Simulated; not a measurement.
# Cs on the B site in BP: how the atoms around it move

Cs on the B site in BP, a crystal with space group F4̄3m: neutral, in a supercell of 54 atoms whose total spin moment was set to 2 μB. The atoms were relaxed with r²SCAN.

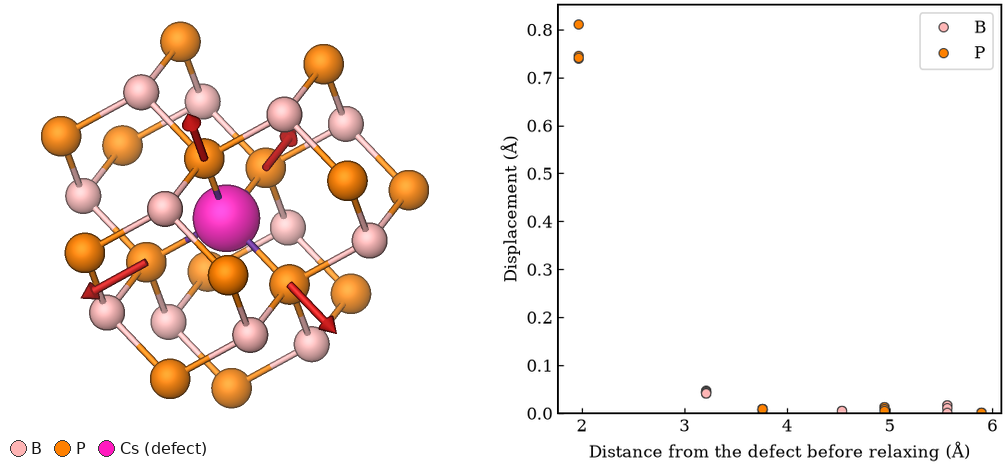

Left: the surroundings of the defect before relaxing, with arrows 2 times as long as the displacements. Right: how far each other atom moves.

The nearest neighbours of the Cs atom are four P. Their distance from it grows from 1.96 to 2.72 Å on average. The largest displacement of another atom is 0.81 Å; beyond 4.8 Å, half the shortest distance between a defect and its periodic image, no atom moves by more than 0.02 Å.

Cost of the run (relaxation of atoms, r2SCAN, spin-polarised, CsB26P27, 54 atoms, k-mesh 2×2×2, cutoff 500 eV): 8.3 min of wall time on 4 threads of Arm Neoverse V2, shared host.
